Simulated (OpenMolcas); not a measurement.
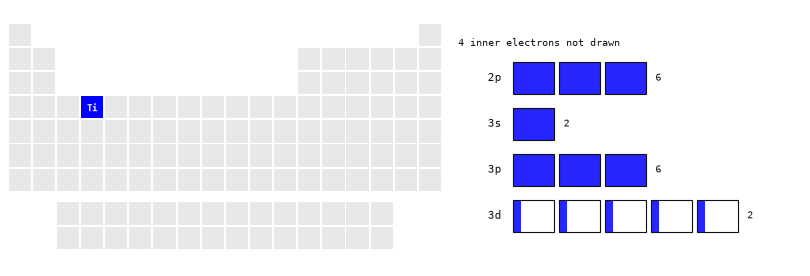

Left, the place of titanium in the periodic table; right, the outer shells of the leading configuration of the lowest level: a box for each of the 2l + 1 orbitals, shaded by the share of the shell that is filled, with the electron count at the right.

## Run report: Ti²⁺, multiconfigurational calculation

Ti²⁺, among 6 point charges of −1 e at 1.94 Å, octahedron (Oh), whose field is part of the energies. Computed at this level: state-averaged CASSCF, active space 2 electrons in the shell 3d, basis ANO-RCC-VDZP, DKH2 scalar Hamiltonian, spin-orbit coupling by RASSI with atomic mean-field integrals (OpenMolcas).

Input:
```
&GATEWAY
Coord
1

Ti 0.0 0.0 0.0
Basis=ANO-RCC-VDZP
Group=XYZ
NoMove
AngMom=0.0 0.0 0.0
AMFI
XField
3 Angstrom 0
1.940000 0.000000 0.000000 -1.000000
0.000000 1.940000 0.000000 -1.000000
0.000000 0.000000 1.940000 -1.000000
&SEWARD
&RASSCF
FileOrb=start.orb
Symmetry=1
Spin=3
nActEl=2 0 0
Inactive=3 6
Ras2=5 0
CIRoot=10 10 1
SDav=10
CIMx=300
Iter=120 100
PrWF=0.3
OrbListing=Nothing
MaxOrb=0
>>> COPY $Project.JobIph JOB001
&RASSCF
FileOrb=start.orb
Symmetry=1
Spin=1
nActEl=2 0 0
Inactive=3 6
Ras2=5 0
CIRoot=15 15 1
SDav=15
CIMx=300
Iter=120 100
PrWF=0.3
OrbListing=Nothing
MaxOrb=0
>>> COPY $Project.JobIph JOB002
&RASSI
NrOfJobIphs=2 10 15
1 2 3 4 5 6 7 8 9 10
1 2 3 4 5 6 7 8 9 10 11 12 13 14 15
IphNames
JOB001
JOB002
EJob
SpinOrbit
DIPRint=1.0
SOCoupling=1000.0
Subsets=2
Property=9
'ANGMOM' 1 'ANGMOM' 2 'ANGMOM' 3 'MLTPL  1' 1 'MLTPL  1' 2 'MLTPL  1' 3
'AMFI' 1 'AMFI' 2 'AMFI' 3
SOProperty=3
'ANGMOM' 1 'ANGMOM' 2 'ANGMOM' 3
```

The file start.orb holds starting orbitals from an earlier step. A driver script formed the levels outside the program, from RASSI's spin-orbit matrix and the active-space energies, averaged over the components of each term or state.

The program's output (extracts):
```
--- SEWARD ---
Basis set label: TI.ANO-RCC...5S4P2D1F.

      Electronic valence basis set:
      ------------------
      Associated Effective Charge  22.000000 au
      Associated Actual Charge     22.000000 au
      Nuclear Model: Point charge

      Shell  nPrim  nBasis  Cartesian Spherical Contaminant
         s      21       5        X
         p      15       4        X
         d      10       2                 X
         f       6       1                 X
                  Relativistic Douglas-Kroll-Hess integrals:
                    - DKH order of Hamiltonian: 2
                    - DKH order of Properties : 0
                  Atomic mean-field integrals
--- RASSCF ---
Wave function specifications:
      -----------------------------

      Number of closed shell electrons          18
      Number of electrons in active shells       2
      Max number of holes in RAS1 space          0
      Max nr of electrons in RAS3 space          0
      Number of inactive orbitals                9
      Number of active orbitals                  5
      Number of secondary orbitals              20
      Spin quantum number                      1.0
      State symmetry                             1
Orbital specifications:
      -----------------------

      Symmetry species                           1   2
                                                ag  au
      Frozen orbitals                            0   0
      Inactive orbitals                          3   6
      Active orbitals                            5   0
      RAS1 orbitals                              0   0
      RAS2 orbitals                              5   0
      RAS3 orbitals                              0   0
      Secondary orbitals                         7  13
      Deleted orbitals                           0   0
      Number of basis functions                 15  19
      Number of CSFs                            10
      Number of root(s) required                10
      Iter CI   SX   CI       RASSCF       Energy    max ROT     max BLB   max BLB  Level Ln srch  Step   QN
          iter iter root      energy       change     param      element    value   shift minimum  type update
 Nr of preliminary CI iterations:   1
        1   1    5    0  -855.30965157    0.00E+00  -7.70E-02    4  10 2 -5.23E-02*  0.58   0.00    SX    NO
        2   1    5    0  -855.32017427   -1.05E-02* -2.14E-02    5  11 2  2.59E-02*  0.63   0.00    SX    NO
        3   1    5    0  -855.32122225   -1.05E-03*  1.11E-02    8  15 1  5.52E-03*  0.63   0.00    SX    NO
        4   1    5    0  -855.32141729   -1.95E-04* -4.84E-03    5  11 2  2.70E-03*  0.63   0.00    SX    NO
        5   1    4    0  -855.32145622   -3.89E-05* -3.89E-03    8  15 1  1.09E-03*  0.63   1.81    LS   YES
        6   1    4    0  -855.32146600   -9.79E-06*  9.06E-05    6  12 2 -2.44E-04*  0.63   1.01    QN   YES
        7   1    4    0  -855.32146609   -8.22E-08* -2.69E-05    6   9 2 -9.00E-05   0.63   1.39    QN   YES
        8   1    3    0  -855.32146610   -9.48E-09   1.43E-06    6  16 2  4.44E-06   0.63   1.00    QN   YES
      Convergence after  8 iterations
        9   1    3    0  -855.32146610   -1.33E-11   1.43E-06    6  16 2  1.17E-06   0.63   1.00    QN   YES
      Natural orbitals and occupation numbers for root  1
      sym 1:   0.077990   0.922010   0.922010  -0.000000   0.077990
      Natural orbitals and occupation numbers for root  2
      sym 1:   0.929558   0.070442   0.929558  -0.000000   0.070442
      Natural orbitals and occupation numbers for root  3
      sym 1:   0.921567   0.921567   0.078433   0.078433   0.000000
::    RASSCF root number  1 Total energy:   -855.36032119
::    RASSCF root number  2 Total energy:   -855.36032119
::    RASSCF root number  3 Total energy:   -855.36032119
::    RASSCF root number  4 Total energy:   -855.33289320
::    RASSCF root number  5 Total energy:   -855.33289320
::    RASSCF root number  6 Total energy:   -855.33289320
::    RASSCF root number  7 Total energy:   -855.29916668
::    RASSCF root number  8 Total energy:   -855.27861704
::    RASSCF root number  9 Total energy:   -855.27861704
::    RASSCF root number 10 Total energy:   -855.27861704
--- RASSCF ---
Wave function specifications:
      -----------------------------

      Number of closed shell electrons          18
      Number of electrons in active shells       2
      Max number of holes in RAS1 space          0
      Max nr of electrons in RAS3 space          0
      Number of inactive orbitals                9
      Number of active orbitals                  5
      Number of secondary orbitals              20
      Spin quantum number                      0.0
      State symmetry                             1
Orbital specifications:
      -----------------------

      Symmetry species                           1   2
                                                ag  au
      Frozen orbitals                            0   0
      Inactive orbitals                          3   6
      Active orbitals                            5   0
      RAS1 orbitals                              0   0
      RAS2 orbitals                              5   0
      RAS3 orbitals                              0   0
      Secondary orbitals                         7  13
      Deleted orbitals                           0   0
      Number of basis functions                 15  19
      Number of CSFs                            15
      Number of root(s) required                15
      Iter CI   SX   CI       RASSCF       Energy    max ROT     max BLB   max BLB  Level Ln srch  Step   QN
          iter iter root      energy       change     param      element    value   shift minimum  type update
 Nr of preliminary CI iterations:   1
        1   1    4    0  -855.26490894    0.00E+00   1.40E-02    4  11 1 -6.31E-03*  0.63   0.00    SX    NO
        2   1    5    0  -855.26564282   -7.34E-04* -4.30E-03    4  12 2 -7.80E-03*  0.62   0.00    SX    NO
        3   1    5    0  -855.26577028   -1.27E-04*  2.22E-03    4  12 2 -2.66E-03*  0.61   0.00    SX    NO
        4   1    4    0  -855.26579725   -2.70E-05*  1.03E-03    4  12 2 -1.26E-03*  0.61   0.00    SX    NO
        5   1    4    0  -855.26580308   -5.82E-06*  8.91E-04    4  12 2 -5.58E-04*  0.61   1.87    LS   YES
        6   1    4    0  -855.26580469   -1.61E-06*  2.40E-05    4  12 2  5.07E-05   0.61   1.00    QN   YES
        7   1    3    0  -855.26580469   -5.60E-09   1.65E-05    4   9 2  1.87E-05   0.61   1.54    QN   YES
      Convergence after  7 iterations
        8   1    3    0  -855.26580470   -9.16E-10   1.65E-05    4   9 2 -1.73E-06   0.61   1.54    QN   YES
      Natural orbitals and occupation numbers for root  1
      sym 1:   0.068346   0.991126   0.000175   0.798524   0.141829
      Natural orbitals and occupation numbers for root  2
      sym 1:   1.056211   0.735548   0.163949   0.043617   0.000675
      Natural orbitals and occupation numbers for root  3
      sym 1:   1.129664   0.245135   0.025140   0.597860   0.002201
::    RASSCF root number  1 Total energy:   -855.30832945
::    RASSCF root number  2 Total energy:   -855.30832945
::    RASSCF root number  3 Total energy:   -855.30832945
::    RASSCF root number  4 Total energy:   -855.30611919
::    RASSCF root number  5 Total energy:   -855.30611919
::    RASSCF root number  6 Total energy:   -855.26835529
::    RASSCF root number  7 Total energy:   -855.26835529
::    RASSCF root number  8 Total energy:   -855.26835529
::    RASSCF root number  9 Total energy:   -855.26274097
::    RASSCF root number 10 Total energy:   -855.25774020
::    RASSCF root number 11 Total energy:   -855.25774020
::    RASSCF root number 12 Total energy:   -855.25774020
::    RASSCF root number 13 Total energy:   -855.23337899
::    RASSCF root number 14 Total energy:   -855.23337899
::    RASSCF root number 15 Total energy:   -855.14205826
--- RASSI ---
SPIN-FREE ENERGIES:
  (Shifted by EMIN (a.u.) =       -855.3603211870)

 SF State       Relative EMIN(au)   Rel lowest level(eV)    D:o, cm**(-1)      L_eff

     1             0.0000000000        0.0000000000              0.0000         3.0
     2             0.0000000000        0.0000000000              0.0000         3.0
     3             0.0000000000        0.0000000000              0.0000         3.0
     4             0.0274279862        0.7463535274           6019.7472         3.0
     5             0.0274279862        0.7463535274           6019.7472         3.0
     6             0.0274279862        0.7463535274           6019.7472         3.0
    11             0.0519917359        1.4147672081          11410.8671         2.6
    12             0.0519917359        1.4147672081          11410.8671         2.6
    13             0.0519917359        1.4147672081          11410.8671         2.6
    14             0.0542019931        1.4749113690          11895.9624         2.9
    15             0.0542019931        1.4749113690          11895.9624         2.9
     7             0.0611545079        1.6640989347          13421.8631         3.0
     9             0.0817041477        2.2232831210          17931.9877         1.1
    10             0.0817041477        2.2232831210          17931.9877         1.1
     8             0.0817041477        2.2232831210          17931.9877         1.1
    16             0.0919658943        2.5025194721          20184.1808         3.6
    17             0.0919658943        2.5025194721          20184.1808         3.6
    18             0.0919658943        2.5025194721          20184.1808         3.6
    19             0.0975802164        2.6552929573          21416.3820         3.7
    20             0.1025809863        2.7913708391          22513.9241         4.0
    21             0.1025809863        2.7913708391          22513.9241         4.0
    22             0.1025809863        2.7913708391          22513.9241         4.0
    23             0.1269421982        3.4542731850          27860.5921         3.3
    24             0.1269421982        3.4542731850          27860.5921         3.3
    25             0.2182629295        5.9392368780          47903.1760         1.1
     Dipole printing threshold changed to   1.00000000E+00
Eigenvalues of complex Hamiltonian:
   -----------------------------------
  (Shifted by EMIN (a.u.) =       -855.3603211870)

 SO State       Relative EMIN(au)   Rel lowest level(eV)    D:o, cm**(-1)     J-value

     1            -0.0004248618        0.0000000000              0.0000         2.1
     2            -0.0004248618        0.0000000000              0.0000         2.2
     3            -0.0004031582        0.0005905861              4.7634         2.1
     4            -0.0004031582        0.0005905861              4.7634         2.2
     5            -0.0004031582        0.0005905861              4.7634         2.2
     6             0.0003747494        0.0217585295            175.4944         2.2
     7             0.0003747494        0.0217585295            175.4944         3.1
     8             0.0003747494        0.0217585295            175.4944         3.1
     9             0.0007705278        0.0325282081            262.3577         3.1
    10             0.0271655187        0.7507725013           6055.3886         2.4
    11             0.0272686415        0.7535786156           6078.0214         2.4
    12             0.0272686415        0.7535786156           6078.0214         2.4
    13             0.0272686415        0.7535786156           6078.0214         2.5
    14             0.0275682268        0.7617307457           6143.7728         2.8
    15             0.0275682268        0.7617307457           6143.7728         2.8
    16             0.0275682268        0.7617307457           6143.7728         2.5
    17             0.0275846808        0.7621784816           6147.3840         2.9
    18             0.0275846808        0.7621784816           6147.3840         2.6
    19             0.0519983164        1.4265073519          11505.5577         2.0
    20             0.0519983164        1.4265073519          11505.5577         2.0
    21             0.0519983164        1.4265073519          11505.5577         2.1
    22             0.0541890896        1.4861213266          11986.3769         2.3
    23             0.0541890896        1.4861213266          11986.3769         2.3
    24             0.0611678043        1.6760218266          13518.0277         2.6
    25             0.0611678043        1.6760218266          13518.0277         2.7
    26             0.0611678043        1.6760218266          13518.0277         2.6
    27             0.0811733851        2.2204014144          17908.7452         0.3
    28             0.0814483328        2.2278831230          17969.0892         0.8
    29             0.0814483328        2.2278831230          17969.0892         0.8
    30             0.0814483328        2.2278831230          17969.0892         1.0
    31             0.0819640139        2.2419155189          18082.2681         1.8
    32             0.0819640139        2.2419155189          18082.2681         1.8
    33             0.0819640139        2.2419155189          18082.2681         1.0
    34             0.0819747313        2.2422071535          18084.6203         2.0
    35             0.0819747313        2.2422071535          18084.6203         1.0
    36             0.0919861866        2.5146327330          20281.8808         3.1
    37             0.0919861866        2.5146327330          20281.8808         2.7
    38             0.0919861866        2.5146327330          20281.8808         2.8
    39             0.0975909914        2.6671472413          21511.9933         3.0
    40             0.1025842787        2.8030215102          22607.8931         1.6
    41             0.1025842787        2.8030215102          22607.8931         3.7
Weights of the five most important spin-orbit-free states for each spin-orbit state.

 SO State  Total energy (au)           Spin-free states, spin, and weights
 -------------------------------------------------------------------------------------------------------
    1        -0.000425       3 1.0  0.6375    2 1.0  0.2091    1 1.0  0.1521    6 1.0  0.0006    5 1.0  0.0005
    2        -0.000425       1 1.0  0.5137    2 1.0  0.4567    3 1.0  0.0283    4 1.0  0.0007    5 1.0  0.0002
    3        -0.000403       3 1.0  0.4974    2 1.0  0.4896    1 1.0  0.0125    4 1.0  0.0002    5 1.0  0.0002
    4        -0.000403       1 1.0  0.4939    2 1.0  0.3580    3 1.0  0.1476    6 1.0  0.0002    5 1.0  0.0001
    5        -0.000403       1 1.0  0.4931    3 1.0  0.3545    2 1.0  0.1519    6 1.0  0.0002    4 1.0  0.0001
    6         0.000375       3 1.0  0.4919    2 1.0  0.4797    1 1.0  0.0280    5 1.0  0.0002    4 1.0  0.0002
    7         0.000375       3 1.0  0.4987    1 1.0  0.4802    2 1.0  0.0207    4 1.0  0.0002    6 1.0  0.0002
    8         0.000375       2 1.0  0.4991    1 1.0  0.4914    3 1.0  0.0091    5 1.0  0.0002    6 1.0  0.0002
    9         0.000771       1 1.0  0.3333    3 1.0  0.3333    2 1.0  0.3333   19 0.0  0.0000   10 1.0  0.0000
   10         0.027166       4 1.0  0.3333    5 1.0  0.3333    6 1.0  0.3333    2 1.0  0.0000    1 1.0  0.0000
   11         0.027269       6 1.0  0.4976    5 1.0  0.4956    4 1.0  0.0050    7 1.0  0.0006   11 0.0  0.0006
   12         0.027269       6 1.0  0.4961    4 1.0  0.4956    5 1.0  0.0065    7 1.0  0.0006   12 0.0  0.0004
```

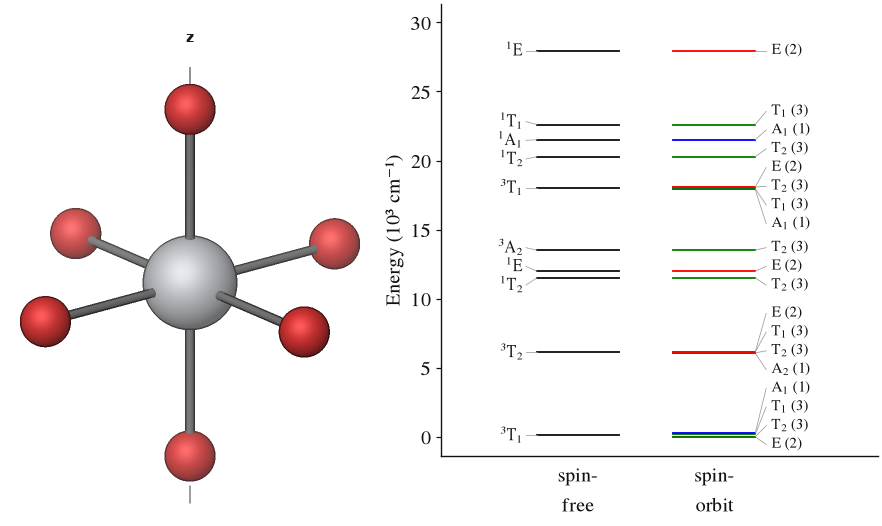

Ti²⁺ (3d²) among 6 point charges of −1 e at 1.94 Å, arranged as: octahedron (Oh), with its levels. Labels give the representation in O, Td, D4 or D3 as the site allows (double group for half-integer spin) where it could be assigned and, in brackets, the degeneracy; spin-free states, where drawn, share the zero of the spin-orbit levels. The ground level is E, doubly degenerate, 100 % from states of spin multiplicity 3. Its principal g values are all close to zero. The next level lies at 4.8 cm⁻¹ (T₂). The lowest spin-free state is ³T₁, from the free-ion F term; of the same spin there follow at 6,020 cm⁻¹ (³T₂), 13,400 cm⁻¹ (³A₂) and 17,900 cm⁻¹ (³T₁) above it.

Summary:

- outcome: converged
- energy of the lowest spin-free term: −855.36032 hartree
- energy of the lowest spin-orbit level: −855.36075 hartree
- largest spread among components of a term: 0.0 cm⁻¹
- hardware: 1 CPU thread, shared host
- wall time: 5 s

Remarks:

Without dynamic correlation the splittings between terms come out too large, often by 20 to 50 %. To bear in mind: point charges lack covalency, field too small at true ligand charges.
